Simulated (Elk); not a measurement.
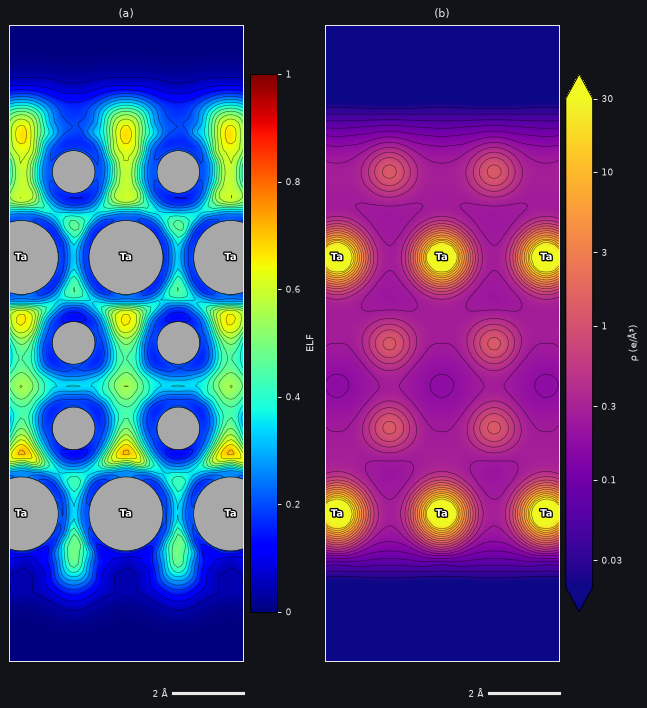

Figure. Ta (slab). (a) ELF; (b) total electron density on the (100) plane of the calculation cell, a cut from vacuum to vacuum. Grey discs cover the atomic cores in the ELF map.

Method: Elk, Kohn-Sham DFT of a periodic cell, PBE, APW+lo light.

Read the bonding off the picture.

Atoms in the plane: Ta.
Atoms just off the plane (Ta, 0.9 Å away) can leave unmarked features too.
Ta–Ta (2.98 Å): ρ at the midpoint is about 0.28 e/Å³; the ELF is about 0.35 at the midpoint.
The density dies away to nearly zero in the vacuum.

Timing: the Elk run behind this (5 atoms in its input) took 33 s of wall time on 8 threads of Arm Neoverse V2. Command: `OMP_NUM_THREADS=8 elk`. The host was shared with other jobs, which can slow a run.
